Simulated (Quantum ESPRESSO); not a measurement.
# How volume changes the magnetism of FePt

Tetraferroplatinum (FePt) in the tetragonal space group P4/mmm, a = 2.724 Å and c = 3.720 Å. Three magnetic states were followed over a range of volumes, computed with PBE in Quantum ESPRESSO (a plane-wave cutoff of 544 eV and 10 × 10 × 10 k-points); the cell was scaled and nothing relaxed.

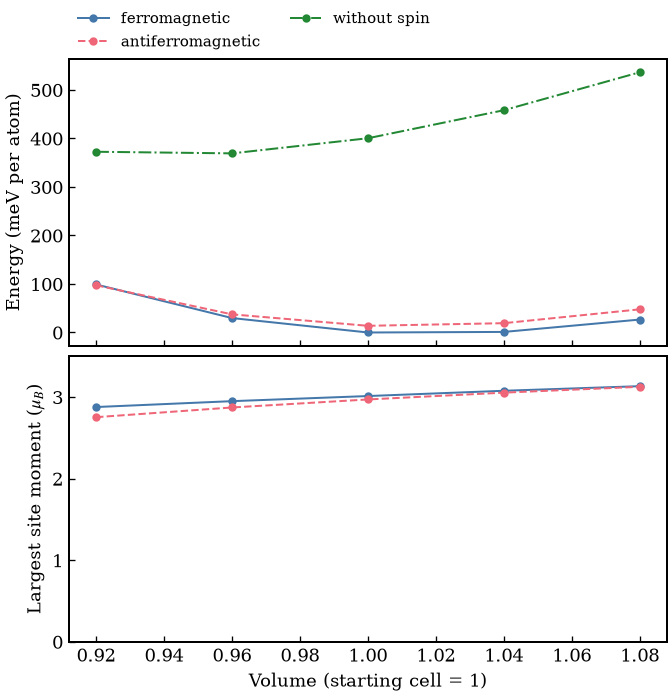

In the antiferromagnetic state all 4 magnetic neighbours at 3.85 Å are antiparallel. The lowest state changes with volume, from antiferromagnetic in small cells to ferromagnetic in large ones; the curves cross between 0.92 and 0.96. In the ferromagnetic state the largest moment grows from 2.88 to 3.13 μB as the cell expands from 0.92 to 1.08. The magnetic state wants more room: its energy is lowest near 1.02, that without spin near 0.94. This is the magnetovolume effect. In experiment too, the crystal is a ferromagnet.

Measured cost of this study's runs, whether or not they are used above (Quantum ESPRESSO's pw.x, SCF, FePt, cutoff 544.2 eV), all on 2 MPI ranks of Intel Xeon 6975P-C (Granite Rapids), shared host:

| level | atoms | k-mesh | runs | wall time |
| --- | --- | --- | --- | --- |
| PBE, spin-polarised | 2 | 10×10×10 | 5 | 24 to 28 s each |
| PBE, spin-polarised | 4 | 10×5×10 | 5 | 85 s to 1.9 min each |
| PBE | 2 | 10×10×10 | 5 | 12 to 15 s each |

[This study's Quantum ESPRESSO runs used version 7.5.]
